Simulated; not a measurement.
# Co_B in BP (F-43m), charge 0, part 2 of 2

How does the lattice of BP (F-43m) respond to Co_B at charge 0, and which states lie at the filling edge? The model is a cell of 54 host atoms with 1 B taken out and 1 Co put in.

Plane-wave PAW DFT, r2SCAN; relaxation and single points of a defect supercell.

So far: Set-up; Relaxing the atoms, r2SCAN.

## Step 2: Relaxing the atoms, r2SCAN (continued)

Level of this step: plane-wave PAW DFT, r2SCAN; relaxation of all atoms of a defect supercell; PAW set soft_1.

The steps of the relaxation:

| step | energy less that of the first step (eV) | largest force component (eV/Å) |
| --- | --- | --- |
| 1 | 0.0000 | 2.4044 |
| 2 | -1.5619 | 0.9668 |
| 3 | -1.7997 | 0.1610 |
| 4 | -1.7956 | 0.2352 |
| 5 | -1.8093 | 0.0108 |

Relaxation step 4 was tried and not accepted.

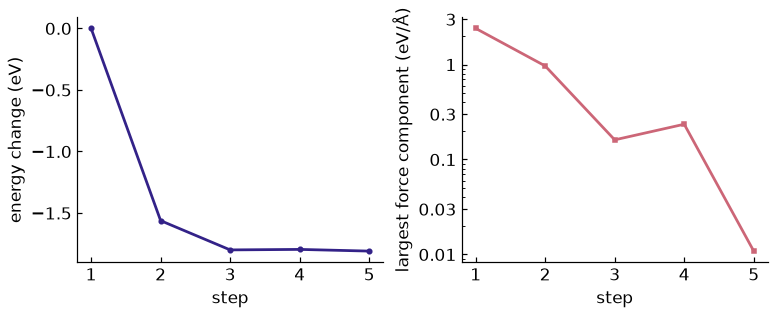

Energy and largest force along the relaxation.

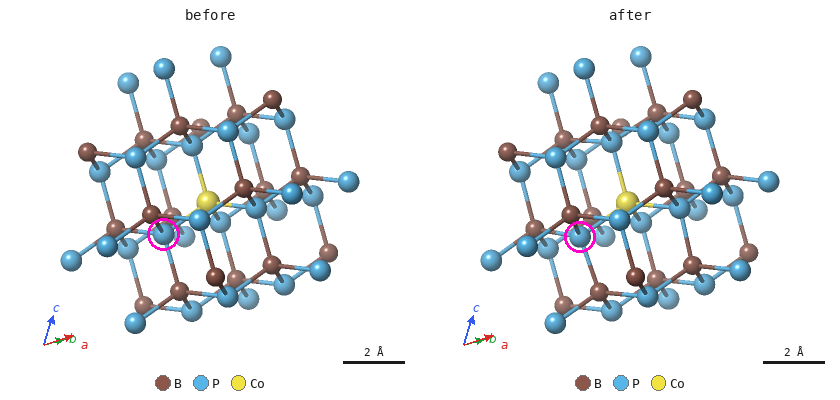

Before and after: the atoms that start within 5 Å of the centre. P22, which moves most, is ringed if it is among them.

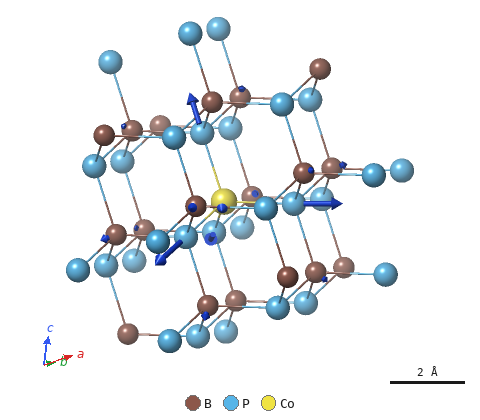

Displacements in the relaxation from the typed sites near the centre, exaggerated, the mean shift taken out; the longest in the cell stands for 0.16 Å.

The atoms that moved most (Å, from the sites as typed, ahead of the random displacement, the mean shift of all atoms taken out):

```
atom      dx      dy      dz  length
 P22  -0.093  -0.096  -0.096   0.164
 P40  -0.064   0.081   0.088   0.136
 P24   0.086   0.062  -0.051   0.118
 P28   0.079  -0.045   0.062   0.111
Co47  -0.038  -0.011  -0.018   0.043
 B41  -0.024  -0.002  -0.023   0.034
 B45  -0.024  -0.023  -0.003   0.033
 B29  -0.004  -0.022  -0.023   0.032
```

The largest force component ends at 0.0108 eV/Å, within the tolerance of 0.02 eV/Å. The energy fell by 1.81 eV, counted from the randomly displaced start.

Neighbours of Co47 at the end:

```
atom  distance (Å)
 P22         2.090
 P40         2.095
 P24         2.098
 P28         2.099
 B41         3.202
 B45         3.207
 B37         3.207
  B5         3.207
 B51         3.215
  B9         3.216
 B29         3.220
 B35         3.238
 B25         3.239
 B11         3.256
 B43         3.265
```

## Step 3: Single point

This run also reports how far each state near the gap is spread, and the spin density at the nuclei.

Input file q0_M2.point/input.yaml:

```yaml
crystal:
  checkpoint: "../q0_M2.relax.run"
  host: checkpoint
basis:
  ecutwfc: 500
  xc_grid: 2
hamiltonian:
  xc: r2scan
  pseudopotentials: { kind: paw, paw: { folder: soft_1 } }
kpoints:
  mp_grid: { grid: [2, 2, 2], shift: [0.5, 0.5, 0.5] }
magnetization:
  spin_polarized: true
  initial_magnetization: 2
  spin_locking: { lock_magnetization: hard }
scf:
  occupations: { method: fixed }
  max_iter: 80
output:
  forces: true
  eigenvalues: true
  charged_corrections:
    epsilon: 9.31
    static_epsilon: 9.42
    defect_position: [0.666667, 0.333333, 0.666667]
  eigenstates: { localisation: true }
  populations: true
  efg: {}
checkpoint:
  read: "../q0_M2.relax.run"
  write: "../q0_M2.point.run"
  compress: false
  write_wavefunctions: false
  write_every: 100000
```

On the command line:

```
$ dft run input.yaml --threads 4 --pin off --max-ram 7536MiB --backend cpu --events-out ev --progress --plain --runs-dir out
```

Numbers of over 12 decimals in the logs are rounded to 6 here.

What it wrote:

```text
[...]
crystal.checkpoint: the structure is that of <dir>, a `relax` run, at its step 5: its result, under r2scan at a charge of 0 e; 54 atoms read, 1 with a starting moment; crystal.structure_sha256 for this input is
[...]
Crystal: 54 atoms, lattice volume = 630.129 Å³
Basis set: ecut = 500 eV, 16049 PW (Γ), exchange–correlation on 144×144×144 points (8 copies of the dense FFT grid, shifted against one another)
Bands: 170, of which v1, the nominal top of the filled ones, is band 115 counted from 1 (114 counted from 0)
Symmetry: 1 space group operations
[...]
k-points: 4 of 8 (time reversal used)
[...]
Stability of the state it starts from, as read at its close in the collinear treatment: not read, because the mixer in use, unlike msr1, does not test its closes by its own steps (another_mixer); its run was given moments
Starting moments: Σ|m| = 2 μB on 1 of 54 sites; this step starts from the density that it was given
[...]
SCF iter   1: F=—  HF=-29722.874689 eV  |F-HF|=—  |Δ(HF+E_count)|=         —  Δρ=1.41e-6 (↑1.33e-6 ↓1.41e-6)  dr2=2.91e-8  dr2_τ=2.06e-10  dr2_m=4.37e-10  M=2.000 μB ∫|m|=2.208 μB  β_m=1.20  ethr=4.01e-11  ⟨swp⟩=3.5  Hψ=3228  notcnv=0
[...]
SCF iter   2: F=-29722.874689 eV  HF=-29722.874689 eV  |F-HF|=2.03e-8  |Δ(HF+E_count)|=   2.13e-8  Δρ=1.33e-6 (↑9.84e-7 ↓1.33e-6)  dr2=2.25e-8  dr2_τ=1.23e-10  dr2_m=7.23e-10  M=2.000 μB ∫|m|=2.208 μB  ethr=1.27e-11  ⟨swp⟩=3.8  Hψ=3241  notcnv=0
SCF 1 converged in 2 iterations: F = -29722.874689 eV  dr2 = 2.25e-8
[...]
this state was not tested for a lower state beside it, because the mixer in use, unlike msr1, does not test its closes by its own steps (another_mixer; see scf.mixing.algorithm and scf.lower_state_search)
SCF converged after 2 iterations
Magnetization: 2.0000 μB (116.0000 up, 114.0000 down)
Absolute magnetization: 2.2111 μB (∫|ρ↑−ρ↓|, with the PAW one-centre terms)
[...]
Per-site moments (μB) at R_I (Å): [(0.000321616, 0.809218), (0.00541241, 0.803447), (-0.000339739, 0.809427), [... 51 left out ...]
Free energy (F): -29722.874689 eV
[...]
Internal energy: -29722.874689 eV  (E = F + TS)
E sigma→0 (E₀):  -29722.874689 eV
Fermi energy:    10.301094 (↑ 10.335216, ↓ 8.976137) eV
[...]
--- Forces (eV/Å), atoms counted from 1 ---
  atom   1  B     -0.00138435    -0.00044006     0.00121133
  atom   2  P     -0.00064732     0.00841730    -0.00379902
  [... 2 atoms left out ...]
  atom   5  B     -0.00049065    -0.00020794    -0.00161359
  [... 3 atoms left out ...]
  atom   9  B      0.00372919    -0.00965560    -0.00177865
  [... 1 atom left out ...]
  atom  11  B     -0.00877774    -0.00222896    -0.00263202
  [... 10 atoms left out ...]
  atom  22  P     -0.00201786     0.00545439     0.00809714
  [... 1 atom left out ...]
  atom  24  P     -0.00510150     0.00746325     0.00977502
  [... 3 atoms left out ...]
  atom  28  P      0.00365694     0.00071205    -0.00158158
  [... 8 atoms left out ...]
  atom  37  B      0.00116094     0.00120204     0.00132549
  [... 2 atoms left out ...]
  atom  40  P      0.00129007    -0.00107836    -0.00781192
  [... 6 atoms left out ...]
  atom  47  Co    -0.00376319    -0.00602000    -0.00484267
  [... 3 atoms left out ...]
  atom  51  B      0.00057529     0.00087095     0.00474396
  [... 3 atoms left out ...]
  max |Σ_I F_I| component: 7.63e-3 eV/Å
--- PAW observables at the nuclei: V_zz in 10²¹ V/m², potentials from the cell's mean, atoms counted from 1 ---
  [... 8 lines on atoms farther from the defect left out ...]
  atom   5  B  V_zz =    +0.067593   η = 0.6302   by run symmetry: allowed
            electrostatic potential = -326.048421 V   contact ρ = 485.163237 e/Å³   contact ρ_s (e/Å³): all electrons +0.026559, valence +0.022896
  [... 6 lines on atoms farther from the defect left out ...]
  atom   9  B  V_zz =    -0.037774   η = 0.4432   by run symmetry: allowed
[...]
atom  11  B  V_zz =    -0.107057   η = 0.5408   by run symmetry: allowed
[...]
atom  22  P  V_zz =    -5.056102   η = 0.0579   by run symmetry: allowed
[...]
atom  24  P  V_zz =    -1.960883   η = 0.5221   by run symmetry: allowed
[...]
atom  28  P  V_zz =    -1.579510   η = 0.4834   by run symmetry: allowed
[...]
atom  37  B  V_zz =    +0.152867   η = 0.2775   by run symmetry: allowed
[...]
atom  40  P  V_zz =    -3.186569   η = 0.2449   by run symmetry: allowed
[...]
atom  47  Co V_zz =    -5.505030   η = 0.8381   by run symmetry: allowed
[...]
atom  51  B  V_zz =    +0.151711   η = 0.2942   by run symmetry: allowed
[...]
--- Band table (eV; the first three rows and the last of 8) ---
[...]
[... further k-points left out ...]
--- Löwdin populations: 54 sites ---
  site symbol       q [e]    m [muB]
     0      B      3.6348     0.0007
     1      P      4.2782     0.0117
  [... 2 atoms left out ...]
     4      B      3.6441    -0.0018
  [... 3 atoms left out ...]
     8      B      3.6453     0.0007
  [... 1 atom left out ...]
    10      B      3.6540     0.0244
  [... 10 atoms left out ...]
    21      P      4.6210     0.2428
  [... 1 atom left out ...]
    23      P      4.5260     0.0583
  [... 3 atoms left out ...]
    27      P      4.5128     0.0350
  [... 8 atoms left out ...]
    36      B      3.6427    -0.0013
  [... 2 atoms left out ...]
    39      P      4.5645     0.1268
  [... 6 atoms left out ...]
    46     Co     16.4359     1.2053
  [... 3 atoms left out ...]
    50      B      3.6432     0.0011
  [... 3 atoms left out ...]
  spilling = 0.008661 (of n_electrons = 230.000000)
```

Elapsed: 62 s, on 4 threads of Arm Neoverse V1, shared host; peak memory 3.1 GiB.

States next to the filling edge at the first k-point, on the run's own zero (eigenstates.tsv). The participation number counts the atoms that a state is spread over, of 54; bands count from 0.

| spin | band | energy (eV) | occupation | participation | largest share on | share |
| --- | --- | --- | --- | --- | --- | --- |
| down | 108 | 8.095 | 1.00 | 14.7 | Co47 | 0.24 |
| down | 109 | 8.308 | 1.00 | 44.5 | Co47 | 0.07 |
| down | 110 | 8.399 | 1.00 | 4.3 | Co47 | 0.47 |
| down | 111 | 8.401 | 1.00 | 4.4 | Co47 | 0.46 |
| down | 112 | 8.973 | 1.00 | 44.1 | Co47 | 0.06 |
| down | 113 | 8.976 | 1.00 | 43.9 | Co47 | 0.06 |
| down | 114 | 10.597 | 0.00 | 5.2 | Co47 | 0.41 |
| down | 115 | 11.100 | 0.00 | 5.5 | Co47 | 0.39 |
| down | 116 | 11.117 | 0.00 | 5.5 | Co47 | 0.39 |
| down | 117 | 11.356 | 0.00 | 51.9 | P32 | 0.03 |
| down | 118 | 11.356 | 0.00 | 51.9 | P16 | 0.03 |
| up | 110 | 8.174 | 1.00 | 36.2 | Co47 | 0.09 |
| up | 111 | 8.187 | 1.00 | 44.9 | Co47 | 0.04 |
| up | 112 | 8.843 | 1.00 | 42.7 | Co47 | 0.05 |
| up | 113 | 8.859 | 1.00 | 43.1 | Co47 | 0.05 |
| up | 114 | 9.624 | 1.00 | 7.9 | Co47 | 0.28 |
| up | 115 | 10.335 | 1.00 | 9.1 | Co47 | 0.25 |
| up | 116 | 10.453 | 0.00 | 8.7 | Co47 | 0.26 |
| up | 117 | 11.335 | 0.00 | 51.6 | P2 | 0.03 |
| up | 118 | 11.338 | 0.00 | 51.8 | P32 | 0.03 |
| up | 119 | 11.351 | 0.00 | 51.5 | P14 | 0.03 |
| up | 120 | 11.616 | 0.00 | 47.1 | P46 | 0.03 |

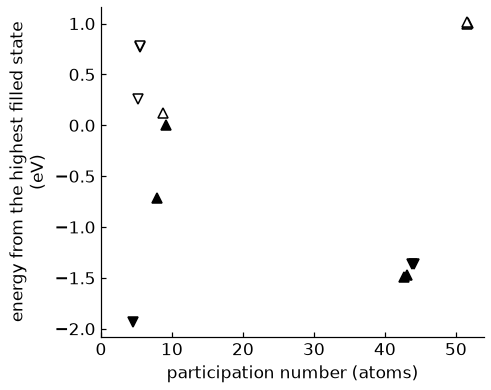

States next to the filling edge at the first k-point: energy against spread. Filled marks are occupied, open marks empty; triangles up and down are the spins.

Under r2SCAN at the first k-point of a 2×2×2 shifted mesh, the highest filled state is spin up, spread over 9 of 54 atoms, and the lowest empty one, 0.12 eV above it, is spin up, spread over 9 of 54 atoms.

Löwdin populations of the atoms near the centre, and their excess over far atoms of the same element, which can also hold differences between inequivalent host sites (the log counts sites from 0):

```
atom  distance from the centre (Å)  electrons  excess
Co47                          0.05     16.436       -
 P28                          2.08      4.513   0.224
 P24                          2.08      4.526   0.237
 P40                          2.09      4.564   0.276
 P22                          2.14      4.621   0.332
 B37                          3.21      3.643   0.008
 B51                          3.21      3.643   0.009
  B5                          3.21      3.644   0.010
```

The largest moments in the atoms' spheres: Co47 1.12, P22 0.06, P40 0.03, B11 0.02, B43 0.02, B53 0.02 μB.

Contact couplings A = (2/3) μ0 ge μB gN μN ρs / (2S h), for each element's most abundant magnetic isotope:

```
atom  isotope  distance from the centre (Å)  contact spin density (e/Å³)  A (MHz)
 P22      31P                          2.14                        0.482     64.7
  P4      31P                          4.93                        0.398     53.4
 P20      31P                          4.94                        0.367     49.2
 P34      31P                          4.94                        0.355     47.7
  P2      31P                          4.93                        0.325     43.7
 P16      31P                          4.93                        0.314     42.2
 P32      31P                          4.94                        0.272     36.5
 P40      31P                          2.09                        0.214     28.8
 P24      31P                          2.08                       0.0735      9.9
 B53      11B                          3.23                       0.0712      7.6
```

From the caveats of place-levels on the r2SCAN run of this state at a 2×2×2 shifted mesh, each cut to its opening words:

- charge 0 (2 μB): filled levels lie above empty ones at the fixed electron count
- charge 0 (2 μB): flagged: stability check not made

## Step 4: Summary of results

```yaml
charge: 0
total_moment: 2.00 μB, locked in the input
energy_gained_in_the_first_finished_relaxation_of_this_state_as_set_up: 1.81 eV, from the randomly displaced start
largest_displacement_from_the_ideal_sites: 0.16 Å
neighbours_of_co47: P 2.09, P 2.09, P 2.10, P 2.10, B 3.20, B 3.21, B 3.21, B 3.21, B 3.22, B 3.22, B 3.22, B 3.24, B 3.24, B 3.26 Å
move_of_co47_off_its_site: 0.04 Å
highest_filled_state_at_the_first_k_point: spin up, spread over 9 of 54 atoms
lowest_empty_state_at_the_first_k_point: 0.12 eV above it, spin up, spread over 9 of 54 atoms
largest_moment_in_an_atom_s_sphere: 1.12 μB on Co47
largest_contact_hyperfine_coupling: 65 MHz (31P, P22)
```

At charge 0 the cell relaxes by 1.81 eV from its start (a figure that depends in part on that start) in its first finished relaxation; after the last one (r2SCAN) atoms stand up to 0.16 Å from the ideal sites; at the first k-point the highest filled state is spread over 9 of 54 atoms and the lowest empty one lies 0.12 eV above it. place-levels (r2SCAN) holds charge 0 at 0 μB (lowest), 2 μB (0.00 eV over the lowest) and 4 μB (1.17 eV over the lowest), and puts (+1/0) at 0.34 eV and (0/−1) at 0.98 eV above the valence top, with a gap of 1.41 eV. The energy fell by 1.809 eV from the randomly displaced start; against the sites as typed, P22 ends farthest off, by 0.16 Å, once the mean shift is taken out. Keep in mind: r2SCAN makes the gap too small and tends to spread out bound carriers.

[Logs are printed without paths, hosts, clocks, repeated set-up lines and the standing remarks that a program may print on its own settings, such as how far it seeks lower states.]

[Hosts, paths, dates, database ids (printed as entryN), source tags and the programs' standing remarks are cut or masked in the printed files.]

[A defect's name tells the site on which it was built; relaxed atoms can leave that site.]

[For some hosts the program warned that the k-mesh of the response run may be too coarse for force constants and the static dielectric constant; such warnings are not shown here.]
